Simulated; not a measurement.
**MoO2(NH2)2 (H₄MoN₂O₂): a spread of methods and bases**

How do the results and run time of MoO2(NH2)2 (H₄MoN₂O₂) respond when the settings are drawn wide?

Method: the settings change from run to run; program: unnamed code, Gaussian basis.

3 further runs of the same task are left out: 3 set aside as unsound or not needed.

## Step 1: The relaxed structure

The structure was relaxed beforehand with PBE0-D4/def2-SVP. Mo takes a core potential in def2 sets; no spin-orbit term is included.

9 atoms, charge 0, spin multiplicity 1.

Atoms are counted from 1 here; the program's logs count them from 0.

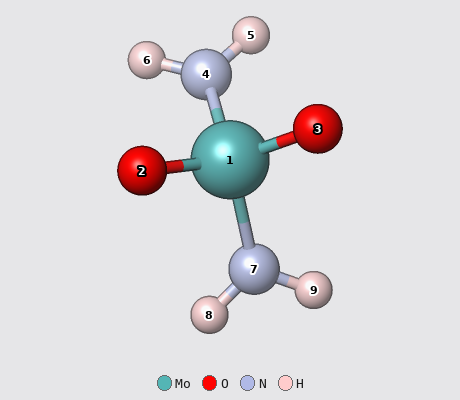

The structure; molybdenum teal, oxygen red, nitrogen light blue, hydrogen pink; atoms are numbered from 1 in the order of the file.

## Step 2: revPBE0/def2-mTZVPP

Options: unrestricted orbitals, atoms shaken by 0.15 Å.

in.yaml reads:

```yaml
crystal:
  periodic: [false, false, false]
  atoms:
    - {symbol: Mo, position_ang: [0.449148, 0.332325, 0.339812]}
    - {symbol: O, position_ang: [0.704794, 0.094610, 1.964403]}
    - {symbol: O, position_ang: [2.276217, -0.169504, -0.075593]}
    - {symbol: N, position_ang: [-0.020031, 1.638393, -0.206457]}
    - {symbol: H, position_ang: [-0.168862, 2.093753, -1.093434]}
    - {symbol: H, position_ang: [-1.007851, 1.854876, 0.053286]}
    - {symbol: N, position_ang: [-0.173984, -1.893179, -0.255146]}
    - {symbol: H, position_ang: [-1.202447, -1.952369, 0.205302]}
    - {symbol: H, position_ang: [-0.067909, -2.131051, -1.217707]}
basis:
  gaussian: {orbitals: def2-mTZVPP}
magnetization: {spin_polarized: true, initial_magnetization: 0}
hamiltonian: {xc: {name: revPBE0}}
scf: {omitted_lower_state_checks: [starts]}
output: {forces: true}
```

Launch:

```
$ dft run in.yaml --threads 2 --pin off --events-out ev --progress --plain --max-ram 4352MiB
```

Output, cut to the lines that bear on the results:

```text
Functional definition: revPBE0
  name "revPBE0"
  cite "Zhang & Yang, Phys. Rev. Lett. 80, 890 (1998) doi:10.1103/PhysRevLett.80.890"
  cite "Adamo & Barone, J. Chem. Phys. 110, 6158 (1999) doi:10.1063/1.478522"
  cite "Perdew, Burke & Ernzerhof, Phys. Rev. Lett. 77, 3865 (1996) doi:10.1103/PhysRevLett.77.3865"
[...]
1220 factors; their error is unknown
[...]
mean field -8988.42458869 eV, -330.3185110614 hartree, gradient 2.0e-5 eV, S^2 0.233496; 1 other end points of the search recorded, 0 dependent functions left out
[...]
reference -8988.42466276 eV, -330.3185137835 hartree; 24, 24 occupied and 125, 125 virtual orbitals, 1220 factors
Total energy: -8988.42466276 eV, -330.3185137835 hartree
Atom 0 at     0.449148     0.332325     0.339812 Å, force    17.806391   -34.702286     7.296365 eV/Å
Atom 1 at     0.704794     0.094610     1.964403 Å, force    -1.793165     1.386907     3.459367 eV/Å
Atom 2 at     2.276217    -0.169504    -0.075593 Å, force    -4.637227     2.224200    -0.372345 eV/Å
Atom 3 at    -0.020031     1.638393    -0.206457 Å, force   -12.570648    27.665639   -11.063790 eV/Å
Atom 4 at    -0.168862     2.093753    -1.093434 Å, force     1.379217     0.502215    -1.190264 eV/Å
Atom 5 at    -1.007851     1.854876     0.053286 Å, force     0.074185     0.216613     1.260203 eV/Å
Atom 6 at    -0.173984    -1.893179    -0.255146 Å, force    -2.360537     3.116743     3.787420 eV/Å
Atom 7 at    -1.202447    -1.952369     0.205302 Å, force     2.920930    -0.346682    -2.284997 eV/Å
Atom 8 at    -0.067909    -2.131051    -1.217707 Å, force    -0.819147    -0.063348    -0.891957 eV/Å
Dipole moment:    -1.218020     1.091152    -0.669187 e Å
Checks for a lower state left out: starts
```

It took 23 s on 2 threads of Arm Neoverse V1, shared host; peak memory 0.58 GiB.

Largest force 39.681 eV/Å, dipole 8.49 D, ⟨S²⟩ 0.233. The spin excess of 0.23 shows a contaminated determinant.

## Step 3: BLYP/def2-TZVP

Options: D3(BJ) with three-body dispersion.

in.yaml reads:

```yaml
crystal:
  periodic: [false, false, false]
  atoms:
    - {symbol: Mo, position_ang: [0.538075, 0.000745, 0.370950]}
    - {symbol: O, position_ang: [0.481739, 0.004022, 2.051472]}
    - {symbol: O, position_ang: [2.088826, -0.000472, -0.279061]}
    - {symbol: N, position_ang: [-0.358306, 1.591808, -0.250299]}
    - {symbol: H, position_ang: [-0.121511, 2.082939, -1.107327]}
    - {symbol: H, position_ang: [-1.074549, 2.085193, 0.274453]}
    - {symbol: N, position_ang: [-0.358300, -1.592796, -0.243928]}
    - {symbol: H, position_ang: [-1.074203, -2.084372, 0.282975]}
    - {symbol: H, position_ang: [-0.121771, -2.087067, -1.099225]}
basis:
  gaussian: {orbitals: def2-TZVP}
hamiltonian: {xc: {name: BLYP}, dispersion: d3bjatm}
scf: {omitted_lower_state_checks: [starts]}
output: {forces: true}
```

Launched as before.

Output, cut to the lines that bear on the results:

```text
Functional definition: BLYP
  name "BLYP"
  cite "Becke, Phys. Rev. A 38, 3098 (1988) doi:10.1103/PhysRevA.38.3098"
  cite "Lee, Yang & Parr, Phys. Rev. B 37, 785 (1988) doi:10.1103/PhysRevB.37.785"
[...]
1096 factors; their error is unknown
[...]
mean field -9001.35004692 eV, -330.7935128900 hartree, gradient 3.7e-5 eV, S^2 0.000000; 0 other end points of the search recorded, 0 dependent functions left out
[...]
reference -9001.35047167 eV, -330.7935284994 hartree; 24, 24 occupied and 164, 164 virtual orbitals, 1096 factors
Total energy: -9001.81303721 eV, -330.8105274693 hartree
Atom 0 at     0.538075     0.000745     0.370950 Å, force    -1.055959    -0.001494    -0.728752 eV/Å
Atom 1 at     0.481739     0.004022     2.051472 Å, force    -0.057636     0.004304     2.186686 eV/Å
Atom 2 at     2.088826    -0.000472    -0.279061 Å, force     2.023246    -0.001581    -0.831121 eV/Å
Atom 3 at    -0.358306     1.591808    -0.250299 Å, force    -0.418476     0.760234    -0.289326 eV/Å
Atom 4 at    -0.121511     2.082939    -1.107327 Å, force     0.001426     0.036108    -0.041194 eV/Å
Atom 5 at    -1.074549     2.085193     0.274453 Å, force    -0.037836     0.036465     0.015518 eV/Å
Atom 6 at    -0.358300    -1.592796    -0.243928 Å, force    -0.418230    -0.761317    -0.286540 eV/Å
Atom 7 at    -1.074203    -2.084372     0.282975 Å, force    -0.037914    -0.036369     0.015714 eV/Å
Atom 8 at    -0.121771    -2.087067    -1.099225 Å, force     0.001378    -0.036350    -0.040984 eV/Å
Dipole moment:    -0.687295    -0.000950    -0.473861 e Å
Checks for a lower state left out: starts
```

Run time: 3.7 s. Hardware: 2 threads of Arm Neoverse V1, shared host.

Largest force 2.187 eV/Å, dipole 4.01 D.

## Step 4: RPA/def2-SVP

Options: correlated electrons set to all.

Edit in.yaml of step 3 so:

```diff
@@ -13,5 +13,4 @@
 basis:
-  gaussian: {orbitals: def2-TZVP}
-hamiltonian: {xc: {name: BLYP}, dispersion: d3bjatm}
-scf: {omitted_lower_state_checks: [starts]}
-output: {forces: true}
+  gaussian: {orbitals: def2-SVP}
+hamiltonian: {xc: {name: HF}}
+correlation: {method: rpa, electrons: all}
```

Same command.

Output:

```text
Functional definition: HF
  name "HF"
  cite "Fock, Z. Phys. 61, 126 (1930) doi:10.1007/BF01340294"
  parent pbe
  exchange = exact_x
  correlation = 0
1079 factors; integrals over basis functions are off by at most 1.1e-3 eV
mean field evaluation 1: about -8921.5486 eV, gradient 7.7e1 eV
mean field evaluation 2: about -8921.7217 eV, gradient 7.7e1 eV
mean field evaluation 4: about -8933.1754 eV, gradient 1.1e1 eV
mean field evaluation 8: about -8933.4718 eV, gradient 1.2e0 eV
mean field evaluation 16: about -8933.4760 eV, gradient 2.3e-6 eV
mean field -8933.47602876 eV, -328.2991887293 hartree, gradient 2.3e-6 eV, S^2 0.000000; 0 other end points of the search recorded, 0 dependent functions left out
reference -8933.47602876 eV, -328.2991887293 hartree; 24, 24 occupied and 83, 83 virtual orbitals, 1079 factors
Total energy: -8965.73752910 eV, -329.4847769994 hartree
```

It took 1.9 s on 2 threads of Arm Neoverse V1, shared host.

## Step 5: LC-wPBE/def2-mTZVPP

Edit in.yaml of step 4 so:

```diff
@@ -13,4 +13,5 @@
 basis:
-  gaussian: {orbitals: def2-SVP}
-hamiltonian: {xc: {name: HF}}
-correlation: {method: rpa, electrons: all}
+  gaussian: {orbitals: def2-mTZVPP}
+hamiltonian: {xc: {name: LC-wPBE}}
+scf: {omitted_lower_state_checks: [starts]}
+output: {forces: true}
```

Launched as before.

Output, cut to the lines that bear on the results:

```text
Functional definition: LC-wPBE
  name "LC-wPBE"
  cite "Vydrov & Scuseria, J. Chem. Phys. 125, 234109 (2006) doi:10.1063/1.2409292"
  cite "Heyd & Scuseria, J. Chem. Phys. 120, 7274 (2004) doi:10.1063/1.1668634"
  cite "Ernzerhof & Perdew, J. Chem. Phys. 109, 3313 (1998) doi:10.1063/1.476928"
  cite "Perdew, Burke & Ernzerhof, Phys. Rev. Lett. 77, 3865 (1996) doi:10.1103/PhysRevLett.77.3865"
  parent pbe
[...]
1137 factors; their error is unknown
505 factors; integrals over basis functions are off by at most 1.6e-5 eV
[...]
mean field -8996.76657668 eV, -330.6250734657 hartree, gradient 6.9e-5 eV, S^2 0.000000; 0 other end points of the search recorded, 0 dependent functions left out
[...]
reference -8996.76657669 eV, -330.6250734661 hartree; 24, 24 occupied and 125, 125 virtual orbitals, 1137 factors
Total energy: -8996.76657669 eV, -330.6250734661 hartree
Atom 0 at     0.538075     0.000745     0.370950 Å, force    -0.228603    -0.000355    -0.158278 eV/Å
Atom 1 at     0.481739     0.004022     2.051472 Å, force     0.084561     0.000750     0.356029 eV/Å
Atom 2 at     2.088826    -0.000472    -0.279061 Å, force     0.362671    -0.000121    -0.047475 eV/Å
Atom 3 at    -0.358306     1.591808    -0.250299 Å, force    -0.329762     0.596884    -0.227629 eV/Å
Atom 4 at    -0.121511     2.082939    -1.107327 Å, force    -0.034485    -0.187930     0.285967 eV/Å
Atom 5 at    -1.074549     2.085193     0.274453 Å, force     0.254867    -0.188327    -0.133836 eV/Å
Atom 6 at    -0.358300    -1.592796    -0.243928 Å, force    -0.329465    -0.597719    -0.225556 eV/Å
Atom 7 at    -1.074203    -2.084372     0.282975 Å, force     0.254671     0.187921    -0.134586 eV/Å
Atom 8 at    -0.121771    -2.087067    -1.099225 Å, force    -0.034456     0.188897     0.285363 eV/Å
Dipole moment:    -0.689090    -0.000952    -0.475099 e Å
Checks for a lower state left out: starts
```

Wall time 3.9 s (2 threads of Arm Neoverse V1, shared host).

Largest force 0.719 eV/Å, dipole 4.02 D.

## Step 6: RPA/def2-mTZVPP

This run has a grid of angular degree 47.

Edit in.yaml of step 5 so:

```diff
@@ -13,5 +13,5 @@
 basis:
-  gaussian: {orbitals: def2-mTZVPP}
-hamiltonian: {xc: {name: LC-wPBE}}
+  gaussian: {orbitals: def2-mTZVPP, final_grid: {core_spheres: 20, valence_spheres: 16, degree: 47}}
+hamiltonian: {xc: {name: HF}}
+correlation: {method: rpa}
 scf: {omitted_lower_state_checks: [starts]}
-output: {forces: true}
```

Same command.

Output:

```text
Functional definition: HF
  name "HF"
  cite "Fock, Z. Phys. 61, 126 (1930) doi:10.1007/BF01340294"
  parent pbe
  exchange = exact_x
  correlation = 0
these checks for a lower state are left out or cut short: starts
1434 factors; integrals over basis functions are off by at most 9.3e-4 eV
mean field evaluation 1: about -8929.5044 eV, gradient 8.2e1 eV
mean field evaluation 2: about -8929.5604 eV, gradient 8.2e1 eV
mean field evaluation 4: about -8941.1778 eV, gradient 1.2e1 eV
mean field evaluation 8: about -8941.4811 eV, gradient 3.7e-1 eV
mean field -8941.48208199 eV, -328.5934057588 hartree, gradient 1.6e-6 eV, S^2 0.000000; 0 other end points of the search recorded, 0 dependent functions left out
4 core orbitals not correlated: weight in the atoms' cores, before any rotation towards them, 1.000 or more for the frozen orbitals, at most 0.000 for the correlated occupied ones
reference -8941.48208199 eV, -328.5934057588 hartree; 20, 20 occupied and 125, 125 virtual orbitals, 1434 factors
Total energy: -8975.64524001 eV, -329.8488786597 hartree
Checks for a lower state left out: starts
```

Wall time 4.4 s (2 threads of Arm Neoverse V1, shared host).

## Step 7: RPBE/def2-mTZVP

This run has charge +1, multiplicity 2, D3(BJ) dispersion.

Edit in.yaml of step 6 so:

```diff
@@ -13,5 +13,6 @@
 basis:
-  gaussian: {orbitals: def2-mTZVPP, final_grid: {core_spheres: 20, valence_spheres: 16, degree: 47}}
-hamiltonian: {xc: {name: HF}}
-correlation: {method: rpa}
+  gaussian: {orbitals: def2-mTZVP}
+total_charge: 1
+magnetization: {spin_polarized: true, initial_magnetization: 1}
+hamiltonian: {xc: {name: RPBE}, dispersion: d3bj}
 scf: {omitted_lower_state_checks: [starts]}
```

Launched as before.

Output:

```text
Functional definition: RPBE
  name "RPBE"
  cite "Hammer, Hansen & Nørskov, Phys. Rev. B 59, 7413 (1999) doi:10.1103/PhysRevB.59.7413"
  cite "Perdew, Burke & Ernzerhof, Phys. Rev. Lett. 77, 3865 (1996) doi:10.1103/PhysRevLett.77.3865"
  parameter kappa = 0.804
  parameter beta = 0.06672455060314922
  exchange = rpbe_x(kappa = kappa, mu = beta*pi^2/3)
  correlation = pbe_c(beta = beta)
these checks for a lower state are left out or cut short: starts
1051 factors; their error is unknown
mean field evaluation 1: about -8960.9080 eV, gradient 1.0e2 eV
mean field evaluation 2: about -8606.0713 eV, gradient 2.6e2 eV
mean field evaluation 4: about -8983.9723 eV, gradient 4.7e1 eV
mean field evaluation 8: about -8994.3859 eV, gradient 4.4e0 eV
mean field evaluation 16: about -8994.4349 eV, gradient 4.3e-3 eV
mean field -8994.43491545 eV, -330.5393864958 hartree, gradient 1.5e-5 eV, S^2 0.768872; 0 other end points of the search recorded, 0 dependent functions left out
reference -8994.43498347 eV, -330.5393889954 hartree; 24, 23 occupied and 107, 108 virtual orbitals, 1051 factors
Total energy: -8995.85864428 eV, -330.5917075652 hartree
Checks for a lower state left out: starts
```

Run time: 4.5 s. Hardware: 2 threads of Arm Neoverse V1, shared host.

⟨S²⟩ 0.769.

[end of part 1 of 2]
